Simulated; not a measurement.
# Charge states of Sr_Al in AlBO₃

Sr on an Al site (Sr_Al) in AlBO₃ (R3̄c), in a supercell of 80 atoms. The total energies were computed with HSE06. Formation energies are given with chemical potentials of the pure elements. For Al that is the Al-rich limit. Other conditions shift all charge states alike, by an amount that depends on the compounds of Sr too. Each straight piece belongs to one charge state, whose charge is the slope; dots mark the transition levels.

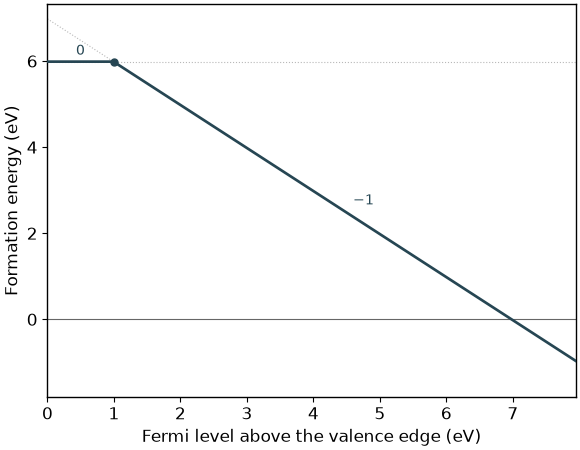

## Exercises

1. Which charge state is the lowest with the Fermi level 3.2 eV above the valence edge, and what does the defect cost there?
2. Where is the level ε(0/−1)?
3. Does it act as a donor or an acceptor when the Fermi level is in the middle of the gap?

## Answers

1. −1, at 3.78 eV.
2. 0.99 eV above the valence edge, which is 6.95 eV below the conduction edge.
3. As an acceptor: it is negatively charged.

Where a line runs below zero the crystal would take up the defect until the Fermi level has moved. Charge states from 0 to −1 were run. The corrections for finite cell size reach 0.11 eV. The gap is 7.95 eV in HSE06; for gaps this wide it too falls short as a rule. Sr is taken from the pure element. If one of its compounds is more stable under these conditions, the defect costs more, by the same amount in every charge state. The host's structure is taken as given; whether AlBO₃ has it at room conditions isn't tested.

Wall times in the study that this comes from, which may hold more runs than are used here, on shared hosts:

| run | level | formula | atoms | charge | k-mesh | cutoff | hardware | wall time |
| --- | --- | --- | --- | --- | --- | --- | --- | --- |
| relaxation of atoms, from a saved state | HSE06 | SrAl15B16O48 | 80 | -1 | 1×1×1 | 420 eV | 1 × NVIDIA GB200 (shared by up to 2 runs) with 32 threads of Arm Neoverse V2 | 11 s |
| relaxation of atoms, from a saved state | HSE06, spin-polarised | SrAl15B16O48 | 80 | 0 | 1×1×1 | 420 eV | 1 × NVIDIA GB200 (shared by up to 2 runs) with 32 threads of Arm Neoverse V2 | 70 s |
| relaxation of atoms | HSE06 | AlBO3 | 10 | 0 | 2×2×2 | 420 eV | 1 × NVIDIA GB200 (shared by up to 2 runs) with 32 threads of Arm Neoverse V2 | 3.4 s |
| SCF, from a saved state | HSE06 | SrAl15B16O48 | 80 | -1 | 1×1×1 | 420 eV | 1 × NVIDIA GB200 (shared by up to 2 runs) with 32 threads of Arm Neoverse V2 | 4.6 s |
| SCF and fields at the nuclei, from a saved state | HSE06, spin-polarised | SrAl15B16O48 | 80 | 0 | 1×1×1 | 420 eV | 1 × NVIDIA GB200 (shared by up to 2 runs) with 32 threads of Arm Neoverse V2 | 9.7 s |
| SCF and bands | HSE06 | AlBO3 | 10 | 0 | 2×2×2 | 420 eV | 1 × NVIDIA GB200 (shared by up to 2 runs) with 32 threads of Arm Neoverse V2 | 19 s |
| place-levels (post-processing) | HSE06 | SrAl15B16O48 | 80 | 0 | – | – | 32 threads of Arm Neoverse V2 | 0.14 s |

Each time is that of one step. Some steps read the files of earlier runs, which need not all be listed here.
